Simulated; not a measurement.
# V_O in SnO2 (P4_2/mnm): charge-transition levels and formation energies, part 2 of 2

Charge states of V_O in SnO2 (P4_2/mnm), set against the band edges. Model: a cell of 72 host atoms with 1 O taken out.

Place-levels on r2SCAN runs: charge-transition levels and formation energies with image-charge correction and potential alignment at the atomic sites; PAW set soft_1.

So far: Starting point; What was run first; Placing the levels, r2SCAN.

## (3) Placing the levels, r2SCAN (continued)

Levels between the charges placed, in eV above the valence top:

```csv
,gap (eV),(+2/+1),(+1/0),(0/−1)
r2SCAN,0.84,0.97,1.14,1.19
```

Corrections by state:

```csv
charge,moment (μB),image terms and alignment (eV),band filling (eV),ε used,"over the lowest of its charge, as the program ranks them, band filling apart (eV)"
+2,0.0,0.388,-,"principal values (10.42, 13.48, 13.48)",0.000
+1,1.0,0.095,-0.303,"principal values (10.42, 13.48, 13.48)",0.000
0,0.0,0.000,-0.588,-,0.000
−1,1.0,0.130,-1.852,"principal values (10.42, 13.48, 13.48)",0.000
```

The charged structures listed were also run neutral, and place-levels reads from each pair, by the potential or the spins, how wide the charge is by which they differ; that can be the carrier of either run.

```
charge  rms radius (Å)  spread where it is widest against the cell (Å)  wide from (Å)  reading
    +2             5.2                                            3.11           1.71     wide
    +1             5.2                                            3.09           1.71     wide
    −1             5.9                                            3.50           1.71     wide
```

The neutral runs of these pairs need not share the spin of the lowest neutral state, and very wide values only mean spread over the cell.

From the program's caveats on the states, each cut to its opening words:

- charge +2, +1 (1 μB): it parts from the run at its places by a charge that spreads by about 3.1 Å along one vector (1.7 Å or more is wide), by its potential at epsilon [4.6, 4.6, [...]
- charge +2: its displacements don't fall off away from the defect: farther atoms stand 0.048 Å off the host's places
- charge +1 (1 μB): a band-filling correction moves a carrier to the host's band edge, which changes its energy by -0.303 eV
- charge +1 (1 μB): its displacements don't fall off away from the defect: farther atoms stand 0.041 Å off the host's places
- charge +1 (1 μB), −1 (1 μB): flagged: stability check not made
- charge 0: a band-filling correction moves a carrier to the host's band edge, which changes its energy by -0.588 eV
- charge 0: its displacements don't fall off away from the defect: farther atoms stand 0.028 Å off the host's places
- charge −1 (1 μB): it parts from the run at its places by a charge that spreads by about 3.5 Å along one vector (1.7 Å or more is wide), by its potential at epsilon [4.6, 4.6, [...]
- charge −1 (1 μB): a band-filling correction moves a carrier to the host's band edge, which changes its energy by -1.852 eV
- charge −1 (1 μB): its displacements don't fall off away from the defect: farther atoms stand 0.023 Å off the host's places

The host's formation energy from the elements is -1.810 eV per atom at this strain; it sets how far the chemical potentials can move.

Limit set by the element alone; other compounds of these elements are not counted. Chemical potentials from the elements' reference states: O 0.00 eV, Sn -5.43 eV. Formation energies (O-rich), with the Fermi level at the valence top and at the conduction bottom (gap 0.84 eV):

| charge | at valence top (eV) | at conduction bottom (eV) | correction included (eV) |
| --- | --- | --- | --- |
| +2 | 1.30 | 2.97 | 0.39 |
| +1 | 2.27 | 3.11 | -0.21 |
| 0 | 3.42 | 3.42 | -0.59 |
| −1 | 4.61 | 3.77 | -1.72 |

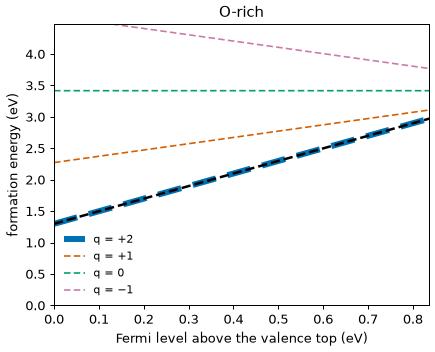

Formation energy against Fermi level; the thick line follows the lowest charge state.

Limit set by the element alone; other compounds of these elements are not counted. Chemical potentials from the elements' reference states: Sn 0.00 eV, O -2.71 eV. Formation energy by charge state (Sn-rich; gap 0.84 eV):

```csv
charge,at valence top (eV),at conduction bottom (eV),correction included (eV)
+2,-1.42,0.26,0.39
+1,-0.44,0.40,-0.21
0,0.70,0.70,-0.59
−1,1.89,1.06,-1.72
```

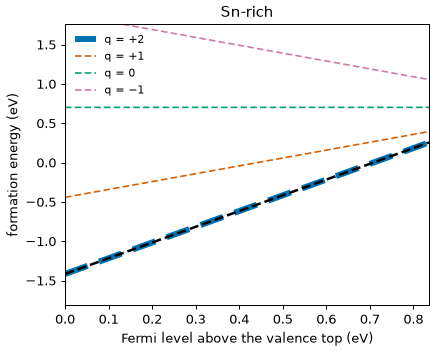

Formation energy against Fermi level; the thick line follows the lowest charge state.

## (4) The same at the relaxations' own k-points

The relaxations' own energies give the levels at their sampling, for comparison.

Input file levels.relax_mesh.yaml:

```yaml
host:
  run: host.relax.run
states: [qm1_M1.relax.run, q0.relax.run, qp1_M1.relax.run, qp2.relax.run]
chemical_potentials:
  O:
    energy: -565.989614
    dataset: <sha256 of the dataset>
```

On the command line:

```sh
$ dft place-levels levels.relax_mesh.yaml -- --threads 4 --pin off --max-ram 15073MiB
```

The program printed:

```text
[...]
formation energy of charge +2: +1.302 eV with the Fermi level at the valence edge
formation energy of charge +1: +2.280 eV with the Fermi level at the valence edge
formation energy of charge 0: +3.419 eV with the Fermi level at the valence edge
formation energy of charge -1: +4.629 eV with the Fermi level at the valence edge
  edges by r2scan, gap 0.837 eV; the host is sampled to repeats of 13.86 Å
[... the lines on each state left out ...]
```

Wall time 0.12 s (4 threads of Arm Neoverse V2, shared host).

Levels between neighbouring charges, in eV above the valence top:

```
                        gap (eV)  (+2/+1)  (+1/0)  (0/−1)
one point at (¼, ¼, ¼)      0.84     0.98    1.14    1.21
  a 2×2×2 shifted mesh      0.84     0.97    1.14    1.19
```

Going from one point at (¼, ¼, ¼) to a 2×2×2 shifted mesh moves formation energies against the elements by up to 0.02 eV; band-filling terms, which differ between samplings, are in these energies.

## (5) Results

```yaml
gap_of_the_host: 0.84 eV (r2SCAN)
level_plus_2_plus_1: 0.97 eV above the valence top, past the conduction bottom (1.28 eV above the valence top without the band-filling term)
level_plus_1_over_0: 1.14 eV above the valence top, past the conduction bottom (1.43 eV above the valence top without the band-filling term)
level_0_minus_1: 1.19 eV above the valence top, past the conduction bottom (2.45 eV above the valence top without the band-filling term)
lowest_of_the_charges_placed_just_above_the_valence_top_0p02_ev: +2
lowest_of_the_charges_placed_just_below_the_conduction_bottom_0p02_ev: +2
lowest_formation_energy_at_mid_gap_of_the_charges_run_o_rich: 2.14 eV
lowest_formation_energy_at_mid_gap_of_the_charges_run_sn_rich: -0.58 eV
```

What this shows: Of the charges placed (−1, 0, +1 and +2), +2 is the lowest from 0.02 eV above the valence top to 0.02 eV below the conduction bottom, a gap of 0.84 eV. Charges above +2 were not placed, so these runs say nothing of levels that involve them. States placed: +2 at 0 μB; +1 at 1 μB; 0 at 0 μB; −1 at 1 μB. Other spin states or structures, where not listed, weren't placed. The program finds carriers beyond a band edge of the host and adds a band-filling term at charge −1 (-1.85 eV), 0 (-0.59 eV) and +1 (-0.30 eV); steps to such a charge show no bound level, and a defect level inside a band would be read the same way. Going from one point at (¼, ¼, ¼) to a 2×2×2 shifted mesh moves formation energies against the elements by up to 0.02 eV; band-filling terms, which differ between samplings, are in these energies. What this leaves open: r2SCAN makes the gap too small and tends to spread out bound carriers; where a gas molecule sets a chemical potential or the host's formation energy, its binding is uncorrected; spin–orbit coupling, which can matter with heavy atoms, is left out.

[Logs are printed without paths, hosts, clocks, repeated set-up lines and the standing remarks that a program may print on its own settings, such as how far it seeks lower states.]

[Hosts, paths, dates, database ids (printed as entryN), source tags and the programs' standing remarks are cut or masked in the printed files.]

[Where a table of states has a column of steps, it counts the stored structures, which are thinned; the runs took as many ionic steps or more.]

[A defect's name tells the site on which it was built; relaxed atoms can leave that site.]

[For some hosts the program warned that the k-mesh of the response run may be too coarse for force constants and the static dielectric constant; such warnings are not shown here.]
